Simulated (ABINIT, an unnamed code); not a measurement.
# Ca2H6Os (Fm-3m): G0W0 with ABINIT, start to end, part 3 of 3

Aim: the G0W0 gap of Ca2H6Os (Fm-3m) on PBEsol, step by step.

ABINIT 10.8.3.22 (patched build); PBEsol and many-body steps on it, plane waves. Known limits of the many-body steps: not at the basis limit; no spin polarisation; d states lean on the start; no spin-orbit coupling; coarse k mesh.

So far. Step 4 (Empty states on the mesh, 2×2×2 mesh, 73 bands): On this mesh the gap is 2.604 eV. Step 5 (Screening, 2×2×2 mesh, 67 bands, screening to 98 eV): Local fields lower ε∞ by 17 %. On a Γ-centred mesh this coarse the value itself is usually too large, while a short band sum pulls it down.

## (6) Self-energy, 2×2×2 mesh, 67 bands, screening to 98 eV

The self-energy is evaluated for the states that the input lists, and the levels follow from it, in one-shot runs by the linearised quasiparticle equation.

This step: G0W0 on PBEsol, plane waves, norm-conserving pseudopotentials.

run.abi reads:

```
acell 3*1.0 Angstrom
rprim 
  -0.000000000000 3.614821300000 3.614821300000
  3.614821300000 -0.000000000000 3.614821300000
  3.614821300000 3.614821300000 -0.000000000000
ntypat 3
znucl 20 1 76
natom 9
typat 1 1 2 2 2 2 2 2 3
xred 
  0.250000000000 0.250000000000 0.250000000000
  0.750000000000 0.750000000000 0.750000000000
  0.762819760000 0.237180240000 0.237180240000
  0.237180240000 0.762819760000 0.762819760000
  0.237180240000 0.762819760000 0.237180240000
  0.762819760000 0.237180240000 0.762819760000
  0.237180240000 0.237180240000 0.762819760000
  0.762819760000 0.762819760000 0.237180240000
  0.000000000000 0.000000000000 0.000000000000
pp_dirpath "pseudos"
pseudos "Ca.upf, H.upf, Os.upf"
ecut 33
ngkpt 2 2 2
nshiftk 1
shiftk 0 0 0
kptopt 1
chksymbreak 0
istwfk *1
occopt 1
irdwfk 1
optdriver 4
nband 67
gwcalctyp 0
ecutsigx 33
symsigma 1
nkptgw 2
kptgw 
  0.5000000000 0.5000000000 0.0000000000
  0.0000000000 0.0000000000 0.0000000000
bdgw 
  20 23
  19 23
ecuteps 3.6
irdscr 1
ppmodel 1
indata_prefix "in"
outdata_prefix "out"
tmpdata_prefix "tmp"
```

On the command line:

```console
$ abinit run.abi > log
```

Numbers of over 12 decimals in the logs are rounded to 6 here.

Output:

```text
.Version 10.8.3.22 of ABINIT. v10.8.2 released Aug 2026.

 Symmetries : space group Fm -3 m (#225); Bravais cF (face-center cubic)
[... echo of the input left out ...]
== DATASET  1 ==================================================================
-   mpi_nproc: 1, omp_nthreads: -1 (-1 if OMP is not activated)

--- !DatasetInfo
iteration_state: {dtset: 1, }
dimensions: {natom: 9, nkpt: 3, mband: 67, nsppol: 1, nspinor: 1, nspden: 1, mpw: 5817, }
cutoff_energies: {ecut:  33.0, pawecutdg:  -1.0, }
electrons: {nelect:   4.20000000E+01, charge:   0.00000000E+00, occopt:   1.00000000E+00, tsmear:   1.00000000E-02, }

 SIGMA: Calculation of the GW corrections

 Based on a program developped by R.W. Godby, V. Olevano, G. Onida, and L. Reining.
 Incorporated in ABINIT by V. Olevano, G.-M. Rignanese, and M. Torrent.
.Using double precision arithmetic ; gwpc =  8

[... cell and pseudopotentials left out ...]
--------------------------------------------------------------------------------

 ==== K-mesh for the wavefunctions ====
 Number of points in the irreducible wedge :     3
[... list of points left out ...]
 Together with 48 symmetry operations and time-reversal symmetry
 yields     8 points in the full Brillouin Zone.

 ==== Q-mesh for screening function ====
 Number of points in the irreducible wedge :     3
[... list of points left out ...]
 Together with 48 symmetry operations and time-reversal symmetry
 yields     8 points in the full Brillouin Zone.

 vcoul_init : cutoff-mode = AUXILIARY_FUNCTION
 q-points for optical limit:   1
     1)      0.000010    0.000020    0.000030
 setmesh: FFT mesh size selected  =    50x   50x   50
          total number of points  =       125000

 Number of electrons calculated from density =   42.0000; Expected =   42.0000
 average of density, n =  0.065881
 r_s =    1.5360
 omega_plasma =   24.7592 [eV]

 === KS Band Gaps ===
  >>>> For spin  1
   Minimum direct gap =   2.6043 [eV], located at k-point      :   0.5000  0.5000  0.0000
   Fundamental gap    =   2.6043 [eV], Top of valence bands at :   0.5000  0.5000  0.0000
                                       Bottom of conduction at :   0.5000  0.5000  0.0000
 SIGMA fundamental parameters:
 PLASMON POLE MODEL  1
 number of plane-waves for SigmaX                 5817
 number of plane-waves for SigmaC and W            181
 number of plane-waves for wavefunctions          5817
 number of bands                                    67
 number of independent spin polarizations            1
 number of spinorial components                      1
 number of k-points in IBZ                           3
 number of q-points in IBZ                           3
 number of symmetry operations                      48
 number of k-points in BZ                            8
 number of q-points in BZ                            8
 number of frequencies for dSigma/dE                 9
 frequency step for dSigma/dE [eV]                0.25
 number of omega for Sigma on real axis              0
 max omega for Sigma on real axis  [eV]           0.00
 zcut for avoiding poles [eV]                     0.10

 EPSILON^-1 parameters (SCR file):
 dimension of the eps^-1 matrix on file            181
 dimension of the eps^-1 matrix used               181
 number of plane-waves for wavefunctions          5817
 number of bands                                    67
 number of q-points in IBZ                           3
 number of frequencies                               2
 number of real frequencies                          1
 number of imag frequencies                          1

 matrix elements of self-energy operator (all in [eV])

 Perturbative Calculation

--- !SelfEnergy_ee
iteration_state: {dtset: 1, }
kpoint     : [   0.500,    0.500,    0.000, ]
spin       : 1
KS_gap     :    2.604
QP_gap     :    3.828
Delta_QP_KS:    1.224
data: !SigmaeeData |
     Band     E0 <VxcDFT>   SigX SigC(E0)      Z dSigC/dE  Sig(E)    E-E0       E
       20   4.616 -17.054 -19.640   3.333   0.799  -0.252 -16.458   0.597   5.213
       21   4.616 -17.054 -19.640   3.333   0.799  -0.252 -16.458   0.597   5.213
       22   7.221 -13.746  -8.661  -2.896   0.831  -0.203 -11.926   1.820   9.041
       23   8.171 -12.329  -6.155  -3.600   0.833  -0.201 -10.186   2.143  10.313

--- !SelfEnergy_ee
iteration_state: {dtset: 1, }
kpoint     : [   0.000,    0.000,    0.000, ]
spin       : 1
KS_gap     :    4.543
QP_gap     :    6.518
Delta_QP_KS:    1.976
data: !SigmaeeData |
     Band     E0 <VxcDFT>   SigX SigC(E0)      Z dSigC/dE  Sig(E)    E-E0       E
       19   4.447 -16.649 -19.388   3.335   0.799  -0.252 -16.173   0.476   4.923
       20   4.447 -16.649 -19.388   3.335   0.799  -0.252 -16.173   0.476   4.923
       21   4.447 -16.649 -19.388   3.335   0.799  -0.252 -16.173   0.476   4.923
       22   8.990 -14.735  -8.063  -3.690   0.822  -0.216 -12.284   2.452  11.441
       23   8.990 -14.735  -8.063  -3.690   0.822  -0.216 -12.284   2.452  11.441

== END DATASET(S) ==============================================================
================================================================================

 -outvars: echo values of variables after computation  --------
           etotal      0.0000000000E+00
            nband          67
             nkpt           3
          spgroup         225
 [... the other variables as echoed above ...]

 Calculation completed.
```

This step gave:

```
G0W0 gap on the points computed              : 3.828 eV
starting gap on the mesh                     : 2.604 eV
k of the valence top                         : 0.5, 0.5, 0
k of the conduction bottom                   : 0.5, 0.5, 0
Z at the valence top                         : 0.799
Z at the conduction bottom                   : 0.831
least direct G0W0 gap on the computed points : 3.828 eV
```

The gap on the mesh goes from 2.60 eV to 3.83 eV, a correction of +1.22 eV.

Limits: finite bands, cutoff and mesh; no spin polarisation; d states lean on the start; no spin-orbit coupling; coarse k mesh. v1 is the top filled band, c1 the lowest empty one. Levels before and after the correction, in eV, zero at the valence-band top of each column:

|  | conduction bottom | valence top |
| --- | --- | --- |
| Kohn-Sham | 2.60 | 0.00 |
| G0W0 | 3.83 | 0.00 |

|  | level | energy (eV) |
| --- | --- | --- |
| Kohn-Sham | (0.5 0.5 0) v2-v1 | 0.000 |
| Kohn-Sham | (0.5 0.5 0) c1 | 2.604 |
| Kohn-Sham | (0.5 0.5 0) c2 | 3.554 |
| G0W0 | (0.5 0.5 0) v2-v1 | 0.000 |
| G0W0 | (0.5 0.5 0) c1 | 3.828 |
| G0W0 | (0.5 0.5 0) c2 | 5.100 |

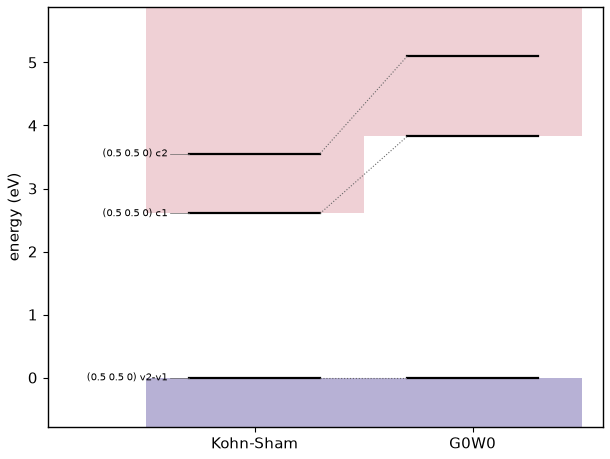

Levels before and after the correction. Shaded: valence and conduction bands.

## (8) Summary of results

```yaml
pbesol_gap: 2.60 eV, indirect (only 9 meV under the direct gap)
g0w0_gap_on_the_mesh: 3.83 eV
gw_settings: 2×2×2 mesh, 67 bands, screening to 98 eV, Godby-Needs plasmon pole
known_limits: not at the basis limit; no spin polarisation; d states lean on the start; no spin-orbit coupling; coarse k mesh
```

In words: G0W0 moves the gap on the mesh from 2.60 eV to 3.83 eV (+1.22 eV), with Z of 0.80 and 0.83 at the edges. Local fields lower the RPA ε∞ on this mesh from 5.71 to 4.73; a Γ-centred mesh this coarse tends to raise both, most where the direct gap is narrow, while a short band sum lowers them. Only 2 of the mesh's irreducible points were corrected, so a valley elsewhere could overtake. Bands and cutoff are finite, so the gap is not at the basis limit. The miss can reach some tenths of an eV and take either sign; the mesh is an error of its own. In the G0W0 run levels were corrected at 2 k points alone, so a gap called «on the mesh» is the least over those, and an edge elsewhere would be missed. The 2×2×2 mesh is coarse for this cell, which bears on the long-range parts of exchange and screening. The runs have no spin polarisation. For a closed low-spin shell that is the natural state; where a d or f shell is open it is a constraint, and the gap is then not the crystal's own. With d states at the gap, one-shot GW leans hard on its start. The many-body steps are scalar-relativistic: spin-orbit coupling is not in them.

[Paths, hosts, dates, memory and timing lines, banners, echoed tables and standing remarks are left out of the program output.]

[Logs are printed without paths, hosts, clocks, repeated set-up lines and the standing remarks that a program may print on its own settings, such as how far it seeks lower states.]

[Runs of the session that timed out or met a known fault of the program may be left out.]

[Hosts, paths, dates, database ids (printed as entryN), source tags and the programs' standing remarks are cut or masked in the printed files.]

[G0W0 gaps are taken among the corrected bands and points alone; a level outside them can change the order at an edge.]

[Where the unnamed code stands beside ABINIT at settings called matched, ABINIT's density can come from a denser mesh and the files from another edition; pairs whose starting gaps differed by over 0.03 eV were left out, so agreement reads better than it is.]
